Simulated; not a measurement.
# Where the states of Li₂HfF₆ lie

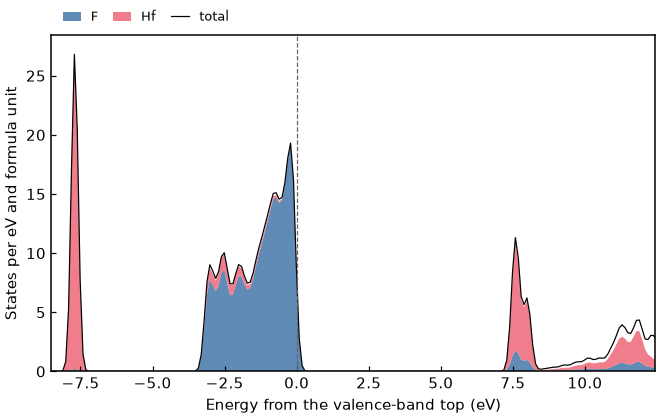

Li₂HfF₆ in the trigonal space group P3̄1m; a = 4.975 Å and c = 4.645 Å. Computed with PBEsol and spin–orbit coupling (a plane-wave cutoff of 420 eV and 6 × 6 × 6 k-points); the density of states was taken on 12 × 12 × 10 k-points. The curves are smoothed (Gaussian, σ = 0.1 eV). Zero is the top of the valence band.

At the top of the valence band, within 1 eV of its edge, the states are nearly all F 2p (98 %). Above the gap of 7.4 eV, the first 1.5 eV of empty states are mainly Hf 5d (78 %) with F 2p (15 %). The filled states in the plot form two groups, 4.2 eV from each other: 36 electrons per formula unit between −3.3 and 0.0 eV (F 2p leads) and 8 electrons per formula unit between −7.9 and −7.5 eV (Hf 4f leads). The highest peak of filled states in the plot, at about −7.7 eV, is Hf 4f alone.

PBEsol puts filled localised shells such as Hf 4f too high; measured ones lie deeper as a rule. PBEsol as a rule gives too small a gap.

Measured cost: 9.4 min on 2 threads of Arm Neoverse V1, shared host (SCF, bands and DOS, PBEsol, spin-orbit, Li2HfF6, 9 atoms, k-mesh 6×6×6, cutoff 420 eV, dense mesh 12×12×10).
